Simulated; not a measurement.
**SiC: single-point calculation**

The run: single-point calculation of SiC (slab, 24 atoms in the cell). Method and program: DFT LDA, scalar-relativistic, plane waves, PAW, PAW set soft_1, no spin polarisation.

The structure derives from an entry of the Crystallography Open Database. Figures and captions count atoms from 1; the log counts them from 0 in places.

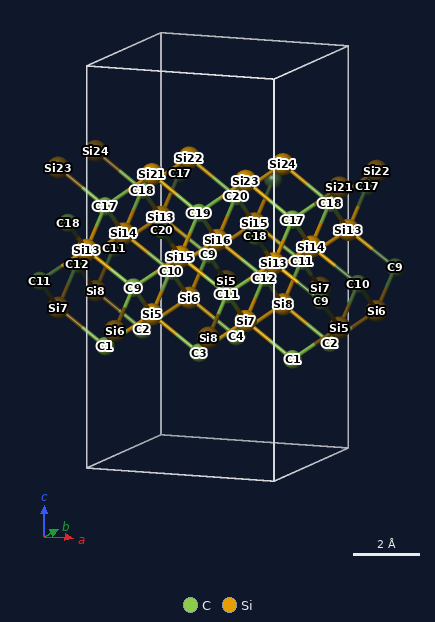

*The structure as given in the input (ball-and-stick view of the cell of the calculation, with the vacuum cut short, seen slightly off an axis; neighbours outside the cell are drawn fainter; atoms are numbered from 1 in the order of the input).*

Near neighbours in the crystal (not all of them lie inside the picture): C has 2 Si at 1.87 Å; Si has 4 C at 1.86 to 1.88 Å; C has 4 Si at 1.86 to 1.88 Å; Si has 2 C at 1.88 Å.

Input:
```yaml
crystal:
  lattice:
    - [6.1222252077, 0.0, 0.0]
    - [0.0, 6.1222252077, 0.0]
    - [0.0, 0.0, 20.9044993561]
  atoms:
    - { symbol: C, position: [0.0, 0.25, 0.1913463667] }
    - { symbol: C, position: [0.0, 0.75, 0.1913463667] }
    - { symbol: C, position: [0.5, 0.25, 0.1913463667] }
    - { symbol: C, position: [0.5, 0.75, 0.1913463667] }
    - { symbol: Si, position: [0.25, 0.25, 0.2431183189] }
    - { symbol: Si, position: [0.25, 0.75, 0.2431183189] }
    - { symbol: Si, position: [0.75, 0.25, 0.2431183189] }
    - { symbol: Si, position: [0.75, 0.75, 0.2431183189] }
    - { symbol: C, position: [0.25, 0.0, 0.294890271] }
    - { symbol: C, position: [0.25, 0.5, 0.294890271] }
    - { symbol: C, position: [0.75, 0.0, 0.294890271] }
    - { symbol: C, position: [0.75, 0.5, 0.294890271] }
    - { symbol: Si, position: [0.0, 0.0, 0.3454508582] }
    - { symbol: Si, position: [0.0, 0.5, 0.3454508582] }
    - { symbol: Si, position: [0.5, 0.0, 0.3454508582] }
    - { symbol: Si, position: [0.5, 0.5, 0.3454508582] }
    - { symbol: C, position: [0.0, 0.25, 0.3975221328] }
    - { symbol: C, position: [0.0, 0.75, 0.3975221328] }
    - { symbol: C, position: [0.5, 0.25, 0.3975221328] }
    - { symbol: C, position: [0.5, 0.75, 0.3975221328] }
    - { symbol: Si, position: [0.25, 0.25, 0.4498791957] }
    - { symbol: Si, position: [0.25, 0.75, 0.4498791957] }
    - { symbol: Si, position: [0.75, 0.25, 0.4498791957] }
    - { symbol: Si, position: [0.75, 0.75, 0.4498791957] }
basis:
  ecutwfc: 420
kpoints:
  mp_grid: { grid: [5, 5, 1] }
hamiltonian:
  xc: lda
  pseudopotentials: { kind: paw, paw: { folder: soft_1 } }
scf:
  occupations: { method: gaussian, width: 0.05 }
output:
  forces: true
  eigenvalues: true
efield:
  axis: 3
  dipole_correction: true
  ramp_width: 0.04
```

Launched with:
```bash
dft run input.yaml --threads 4 --pin off --max-ram 12288MiB --backend cpu --events-out ev --progress --plain --runs-dir out
```

What the program printed:
```
Warning: [file] the record states the generating functional pbe (its physics header spells it `PBE`), which answers neither for hamiltonian.xc's functional nor for the lda family's — results may be inconsistent (PPs are generated against a specific XC)
Warning: [file] the record states the generating functional pbe (its physics header spells it `PBE`), which answers neither for hamiltonian.xc's functional nor for the lda family's — results may be inconsistent (PPs are generated against a specific XC)
Engine: dft, aarch64-unknown-linux-gnu
Pseudopotentials: kind: paw
Pseudopotential: C, paw, valence charge 4, recommended cutoff 420 eV (normal), [file]
Pseudopotential: Si, paw, valence charge 4, recommended cutoff 420 eV (normal), [file]
Functional definition: SPW92
  exchange = slater_x
  correlation = pw_c
Crystal: 24 atoms, lattice volume = 783.535 Å³
Basis set: ecut = 420 eV, 15353 PW (Γ)
Bands: 72, of which v1, the nominal top of the filled ones, is band 48 counted from 1 (47 counted from 0)
Symmetry: 16 space group operations
Space group: Pmm2 (ITA 25), of the structure as read, at distance tolerance 9.2e-5 Å
k-points: 9 of 25
Non-local potential: C, projectors of the file, l = 0: 2, l = 1: 2, l = 2: 1
Non-local potential: Si, projectors of the file, l = 0: 2, l = 1: 2, l = 2: 1
PAW form: soft (Blöchl's): semilocal exchange-correlation on the pseudo side does not see the compensation charge
PAW frozen core: C, regenerated for the run's functional, and the local potential with it (the file was generated under x = pbe(κ = 0.804, μ = 0.2195149727645171), c = pbe(β = 0.06672455060314922))
PAW frozen core: Si, regenerated for the run's functional, and the local potential with it (the file was generated under x = pbe(κ = 0.804, μ = 0.2195149727645171), c = pbe(β = 0.06672455060314922))
PAW one-centre angular grid: C, 110 points (default); XC on 64 Gauss nodes
PAW one-centre angular grid: Si, 110 points (default); XC on 64 Gauss nodes
Initial density: superposition of atomic densities (neutral atoms: chi_scale 0, normalization atom)
Initial wavefunctions: pseudopotential atomic-orbital guess
Functional: x = slater, c = lda
SCF iter   1: F=—  HF=-10221.579353 eV  |F-HF|=—  |Δ(HF+E_count)|=         —  Δρ=8.42e-2  dr2=1.82e2  ethr=3.10e-3  p=0.000 e·Å  D=2.36e-7 V/Å  ΔV_dip=-0.00 eV  dr2_dipole=5.49e1  V_vac-E_F(+/−)=8.42/8.42 eV  ⟨swp⟩=9.1  Hψ=3886  notcnv=0  defer=60
efield: sawtooth ramp at fractional position 0.8006 (placed from the atoms, in the widest stretch of the axis that holds none; the zero of the levels goes with the place), width 0.0400; the density the first Hamiltonian is built on has a dipole p = 0.000 e·Å; the dipole correction subtracts the counter field D = 2.36e-7 V/Å, which shifts the + side's vacuum level by -0.00 eV against the − side's; the planar-averaged density in the ramp window peaks in size at 3.6e-7 e/Å³
preconditioner: auto → LDOS  [insulator: Δε(μ)=0.105 eV  Ē_g=11.059 eV  σ=0.050 eV  W_gap=0.84  n_scr=92 (ndim 8)  ℏωp=13.0 eV  f_vac=0.553  D(μ)=4.76/eV (n_scr^D=10)  ε∞_Penn≈2.4  β→1.0]
SCF iter   2: F=—  HF=-10250.814683 eV  |F-HF|=—  |Δ(HF+E_count)|=    2.92e1  Δρ=1.06e-1  dr2=9.04e2  ethr=3.10e-3  p=1.564 e·Å  D=3.61e-1 V/Å  ΔV_dip=-7.55 eV  dr2_dipole=3.30e2  V_vac-E_F(+/−)=2.76/10.31 eV  ⟨swp⟩=7.8  Hψ=2582  notcnv=0  defer=141  recentre
SCF iter   3: F=—  HF=-10202.734527 eV  |F-HF|=—  |Δ(HF+E_count)|=    4.81e1  Δρ=2.70e-2  dr2=1.09e1  ethr=3.10e-3  p=0.214 e·Å  D=4.94e-2 V/Å  ΔV_dip=-1.03 eV  dr2_dipole=1.27e-2  V_vac-E_F(+/−)=7.02/8.05 eV  ⟨swp⟩=3.9  Hψ=1760  notcnv=0  defer=154
SCF iter   4: F=—  HF=-10200.527947 eV  |F-HF|=—  |Δ(HF+E_count)|=    2.21e0  Δρ=1.29e-2  dr2=3.03e0  ethr=3.10e-3  p=0.206 e·Å  D=4.76e-2 V/Å  ΔV_dip=-1.00 eV  dr2_dipole=1.07e0  V_vac-E_F(+/−)=6.21/7.20 eV  ⟨swp⟩=3.0  Hψ=1266  notcnv=0  defer=158
SCF iter   5: F=—  HF=-10200.233196 eV  |F-HF|=—  |Δ(HF+E_count)|=   2.95e-1  Δρ=4.93e-3  dr2=5.92e-1  ethr=3.10e-3  p=0.252 e·Å  D=5.81e-2 V/Å  ΔV_dip=-1.22 eV  dr2_dipole=2.31e-1  V_vac-E_F(+/−)=6.15/7.37 eV  ⟨swp⟩=1.8  Hψ=760  notcnv=0  defer=158
SCF iter   6: F=—  HF=-10200.163572 eV  |F-HF|=—  |Δ(HF+E_count)|=   6.96e-2  Δρ=1.88e-3  dr2=5.85e-2  ethr=6.16e-4  p=0.327 e·Å  D=7.56e-2 V/Å  ΔV_dip=-1.58 eV  dr2_dipole=9.49e-3  V_vac-E_F(+/−)=5.86/7.44 eV  ⟨swp⟩=2.6  Hψ=865  notcnv=0  defer=158
SCF iter   7: F=—  HF=-10200.156325 eV  |F-HF|=—  |Δ(HF+E_count)|=   7.25e-3  Δρ=1.05e-3  dr2=1.64e-2  ethr=6.09e-5  p=0.362 e·Å  D=8.36e-2 V/Å  ΔV_dip=-1.75 eV  dr2_dipole=6.86e-4  V_vac-E_F(+/−)=5.75/7.50 eV  ⟨swp⟩=2.4  Hψ=1004  notcnv=0  defer=158
SCF iter   8: F=—  HF=-10200.154423 eV  |F-HF|=—  |Δ(HF+E_count)|=   1.90e-3  Δρ=3.78e-4  dr2=4.27e-3  ethr=1.70e-5  p=0.370 e·Å  D=8.55e-2 V/Å  ΔV_dip=-1.79 eV  dr2_dipole=2.30e-4  V_vac-E_F(+/−)=5.75/7.54 eV  ⟨swp⟩=2.2  Hψ=798  notcnv=0  defer=158
SCF iter   9: F=—  HF=-10200.154007 eV  |F-HF|=—  |Δ(HF+E_count)|=   4.16e-4  Δρ=1.33e-4  dr2=3.40e-4  ethr=4.45e-6  p=0.373 e·Å  D=8.62e-2 V/Å  ΔV_dip=-1.80 eV  dr2_dipole=2.05e-5  V_vac-E_F(+/−)=5.76/7.56 eV  ⟨swp⟩=2.1  Hψ=806  notcnv=0  defer=158
SCF iter  10: F=—  HF=-10200.153959 eV  |F-HF|=—  |Δ(HF+E_count)|=   4.83e-5  Δρ=5.49e-5  dr2=3.59e-5  ethr=3.54e-7  p=0.373 e·Å  D=8.63e-2 V/Å  ΔV_dip=-1.80 eV  dr2_dipole=1.15e-6  V_vac-E_F(+/−)=5.76/7.56 eV  ⟨swp⟩=2.0  Hψ=921  notcnv=0  defer=158
SCF iter  11: F=—  HF=-10200.154002 eV  |F-HF|=—  |Δ(HF+E_count)|=   4.36e-5  Δρ=2.53e-5  dr2=6.89e-6  ethr=3.74e-8  p=0.374 e·Å  D=8.63e-2 V/Å  ΔV_dip=-1.80 eV  dr2_dipole=2.86e-7  V_vac-E_F(+/−)=5.76/7.57 eV  ⟨swp⟩=2.1  Hψ=970  notcnv=0  defer=158
SCF iter  12: F=—  HF=-10200.154004 eV  |F-HF|=—  |Δ(HF+E_count)|=   1.28e-6  Δρ=1.22e-5  dr2=1.56e-6  ethr=7.18e-9  p=0.374 e·Å  D=8.63e-2 V/Å  ΔV_dip=-1.80 eV  dr2_dipole=2.54e-8  V_vac-E_F(+/−)=5.76/7.57 eV  ⟨swp⟩=2.0  Hψ=849  notcnv=0  defer=158
SCF iter  13: F=—  HF=-10200.154004 eV  |F-HF|=—  |Δ(HF+E_count)|=   3.15e-7  Δρ=3.96e-6  dr2=4.74e-7  ethr=1.62e-9  p=0.374 e·Å  D=8.63e-2 V/Å  ΔV_dip=-1.80 eV  dr2_dipole=9.85e-8  V_vac-E_F(+/−)=5.76/7.57 eV  ⟨swp⟩=2.0  Hψ=895  notcnv=0  defer=158
SCF iter  14: F=-10200.154004 eV  HF=-10200.154004 eV  |F-HF|=2.77e-8  |Δ(HF+E_count)|=   4.40e-8  Δρ=1.28e-6  dr2=5.04e-8  ethr=1.04e-10  p=0.374 e·Å  D=8.63e-2 V/Å  ΔV_dip=-1.80 eV  dr2_dipole=2.00e-9  V_vac-E_F(+/−)=5.76/7.57 eV  ⟨swp⟩=29.9  Hψ=6476  notcnv=0
SCF 1 converged in 14 iterations: F = -10200.154004 eV  dr2 = 5.04e-8
  greatest PAW one-centre occupation: 0.681 electrons in one spin orbital (limit 2), on the C atom at site 3 (counted from 0), in its partial waves of l = 0
```

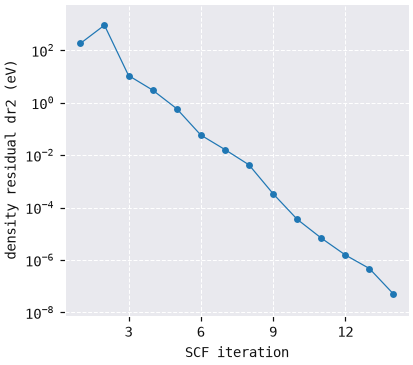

*Convergence of the self-consistent field: density residual dr2 against the SCF iteration.*

The residual comes down, with one marked jump up, by a factor of about 5, at step 2.

```
SCF converged after 14 iterations
Free energy (F): -10200.154004 eV
Harris-Foulkes:  -10200.154004 eV  (|F-HF|=2.77e-8)
Internal energy: -10200.132896 eV  (E = F + TS)
E sigma→0 (E₀):  -10200.143450 eV
Entropy (-TS):   -0.021108 eV (-0.879 meV/atom)
Fermi energy:    -1.446916 eV
Dipole field:    D = 0.086287 V/Å  (p = 0.373630 e·Å, saw-weighted, corrected)
Work function:   Φ+ = 5.7618 eV   Φ− = 7.5656 eV
Levels:          The Fermi level and band energies are counted from a zero that moves with the ramp; work functions are not
--- Per-component energies (eV) ---
  E_band       = -688.702143
  E_kinetic    = 1536.999941
  E_local      = -37525.886823  (includes V_loc(G=0)·N_el)
  E_nonlocal   = 575.753964
  E_hartree    = 18056.869936
  E_xc         = -1230.646182
  E_vxc        = -1267.586895  (∫ρ·V_xc dr)
  E_paw        = -6924.914277  (= ΣΔE_a)
  E_vpaw       = -121.779486  (= ΣTr[D̂ρ^β])
  E_aug_tail   = 0.000570  (compensation charges beyond the density's cutoff)
  E_efield     = 0.016120  (sawtooth field / dipole correction)
  E_vefield    = 0.074651  (∫n·V_field dr)
  E_ewald      = 15309.907897
  E_core_change = 1.765959  (= ΣΔE_core)
  E_smearing   = -0.021108  (= −TS)
  E_closure    = -0.000000  (closes the sum)
  Σ components = -10200.154004   (vs F -10200.154004, Δ=0.00e0)
--- Forces (eV/Å), atoms counted from 1 ---
  atom   1  C     -0.00000000     0.00000000     2.15746677
  atom   2  C      0.00000000     0.00000000     2.15746677
  atom   3  C      0.00000000     0.00000000     2.15746677
  atom   4  C      0.00000000     0.00000000     2.15746677
  atom   5  Si     0.00000000     0.00000000    -2.29347873
  atom   6  Si     0.00000000     0.00000000    -2.29347873
  atom   7  Si     0.00000000     0.00000000    -2.29347873
  atom   8  Si     0.00000000     0.00000000    -2.29347873
  atom   9  C      0.00000000     0.00000000     0.14464495
  atom  10  C      0.00000000     0.00000000     0.14464495
  atom  11  C      0.00000000     0.00000000     0.14464495
  atom  12  C     -0.00000000     0.00000000     0.14464495
  atom  13  Si    -0.00000000    -0.00000000    -0.02186319
  atom  14  Si    -0.00000000    -0.00000000    -0.02186319
  atom  15  Si    -0.00000000     0.00000000    -0.02186319
  atom  16  Si    -0.00000000    -0.00000000    -0.02186319
  atom  17  C      0.00000000     0.00000000     0.00431025
  atom  18  C      0.00000000     0.00000000     0.00431025
  atom  19  C      0.00000000    -0.00000000     0.00431025
  atom  20  C      0.00000000    -0.00000000     0.00431025
  atom  21  Si    -0.00000000    -0.00000000     0.00891793
  atom  22  Si    -0.00000000     0.00000000     0.00891793
  atom  23  Si     0.00000000     0.00000000     0.00891793
  atom  24  Si     0.00000000    -0.00000000     0.00891793
  max |Σ_I F_I| component: 8.05e-6 eV/Å
--- Band table (eV; the first three rows and the last of 9) ---
  k-point 0: bands = ["-16.8527", "-14.9482", "-14.1254", "-14.0957", "-14.0173", "-13.9876", "-12.4866", "-12.2202", "-12.1628", "-12.1318", "-11.3964", "-10.3198", "-10.1801", "-9.7152", "-9.5567", "-9.1030", "-8.9981", "-8.8148", "-8.7182", "-8.2156", "-7.9306", "-6.3646", "-6.2720", "-6.0846", "-5.9770", "-5.9501", "-5.3780", "-5.3149", "-5.0842", "-4.7975", "-4.7384", "-4.4801", "-3.4015", "-3.2421", "-3.2398", "-3.2206", "-3.1550", "-3.0719", "-2.6638", "-2.5752", "-2.5489", "-2.5059", "-2.1423", "-2.0303", "-1.8594", "-1.7634", "-1.6584", "-1.6094", "-1.5689", "-1.2523", "-1.1784", "-0.7743", "0.2880", "0.5111", "0.8387", "1.6596", "2.2006", "2.2784", "2.7920", "3.1003", "3.3132", "3.9484", "4.0193", "4.0502", "4.3077", "4.3284", "4.3303", "4.4599", "4.7004", "4.7502", "4.7796", "4.7966"]
  k-point 1: bands = ["-16.7243", "-14.9198", "-14.8361", "-14.0093", "-13.8743", "-13.6683", "-12.5438", "-12.4632", "-12.3391", "-12.0766", "-11.3089", "-10.3585", "-10.1968", "-9.3170", "-9.1799", "-8.9337", "-8.8428", "-8.7701", "-8.6413", "-8.4213", "-7.8697", "-6.5191", "-6.4992", "-5.9596", "-5.8571", "-5.6758", "-5.6458", "-5.2863", "-4.9428", "-4.8785", "-4.7080", "-4.4740", "-4.0210", "-3.8319", "-3.6220", "-3.6031", "-3.3462", "-2.9941", "-2.5164", "-2.4871", "-2.2972", "-2.2015", "-2.1963", "-2.1122", "-1.8314", "-1.7562", "-1.7044", "-1.6647", "-1.6507", "-1.0996", "-1.0586", "-0.4202", "0.0078", "0.4709", "0.9008", "1.6128", "2.2273", "2.4268", "2.7909", "3.2198", "3.3928", "3.4892", "3.7299", "4.0106", "4.1837", "4.3276", "4.4051", "4.4130", "4.4872", "4.8646", "5.0364", "5.0993"]
  k-point 2: bands = ["-16.3435", "-15.7274", "-14.5134", "-14.0418", "-13.6699", "-13.5439", "-13.1436", "-13.0347", "-11.9927", "-11.9642", "-11.0620", "-10.7092", "-9.8387", "-9.2921", "-8.7865", "-8.7621", "-8.5424", "-8.4696", "-8.4383", "-7.9387", "-7.7629", "-7.2950", "-6.4539", "-6.2008", "-5.7088", "-5.5463", "-5.3217", "-5.2905", "-5.0513", "-4.9980", "-4.9460", "-4.7093", "-4.5068", "-4.4498", "-4.2563", "-4.0582", "-3.2018", "-3.0401", "-2.4982", "-2.4839", "-2.4615", "-2.3202", "-2.0605", "-1.7933", "-1.7756", "-1.7497", "-1.7146", "-1.5752", "-1.0702", "-1.0657", "-0.4809", "-0.4109", "-0.3016", "0.3797", "0.9790", "1.0840", "1.7098", "2.0697", "2.2739", "2.6735", "3.7054", "3.8038", "3.9057", "3.9335", "4.0154", "4.5177", "4.6541", "4.7323", "4.9338", "5.1906", "5.2192", "5.5344"]
  k-point 8: bands = ["-15.8367", "-15.2291", "-15.2252", "-14.6305", "-14.0692", "-13.6092", "-13.5942", "-13.1475", "-11.5611", "-11.5483", "-11.1647", "-11.1092", "-9.1511", "-8.7098", "-8.5490", "-8.3076", "-8.1257", "-7.8815", "-7.7899", "-7.1566", "-7.0537", "-6.6731", "-6.4448", "-6.4110", "-6.2973", "-6.1109", "-6.0199", "-5.7608", "-5.6272", "-5.5283", "-5.2918", "-5.1020", "-4.8950", "-4.6585", "-4.5449", "-4.3560", "-3.9355", "-3.5497", "-3.3740", "-3.3000", "-2.3551", "-2.2432", "-2.1667", "-2.1418", "-1.7969", "-1.7265", "-1.5643", "-1.4838", "-1.1323", "-0.9132", "-0.4440", "-0.4133", "0.0951", "0.2686", "1.3567", "1.5010", "2.6498", "2.8306", "3.4400", "3.6424", "3.7095", "3.9065", "3.9253", "4.0618", "4.1499", "4.6143", "5.1349", "5.1888", "5.4771", "5.6127", "5.7805", "5.7881"]
```

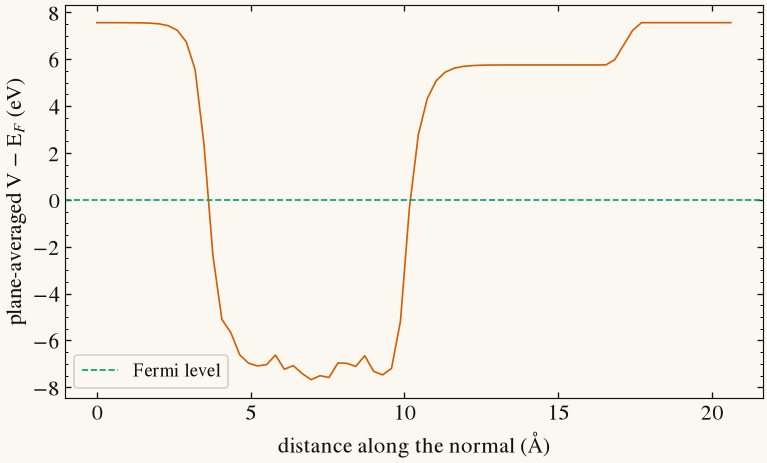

*Plane average of the electrostatic potential energy of an electron across the cell, from the Fermi level.*

The vacuum level lies 5.76 eV above the Fermi level on the upper side and 7.57 eV on the lower.

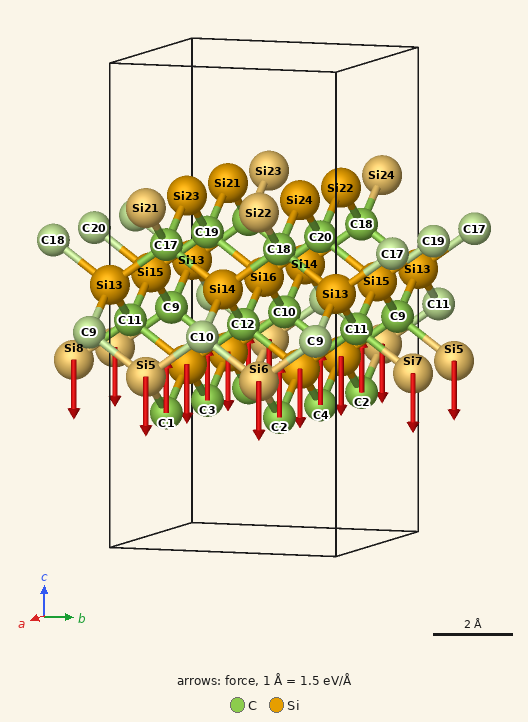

*Forces on the atoms as red arrows (ball-and-stick view of the cell of the calculation, with the vacuum cut short, seen slightly off an axis; neighbours outside the cell are drawn fainter; atoms are numbered from 1 in the order of the input); the smallest are left out.*

The largest act on Si5, Si6, Si7, Si8 (2.29 eV/Å); C1, C2, C3, C4 (2.16 eV/Å). The geometry is not a stationary point of this energy.

Summary:

| quantity | value |
| --- | --- |
| outcome | converged |
| electrons treated | 96 |
| free energy | −10200.1540 eV |
| work function, top face | 5.76 eV |
| work function, bottom face | 7.57 eV |
| Fermi energy | −1.447 eV |
| gap on the k-point mesh | none (metallic) |
| work function (upper face) | 5.76 eV |
| largest force (length of the vector) | 2.293 eV/Å |
| hardware | 4 threads of Arm Neoverse N1, 98 GiB of memory available, shared host |
| wall time | 36 s (CPU time 2.3 min) |
| peak memory | 1.4 GiB |

Warnings of the run: the PAW datasets were made with another functional.
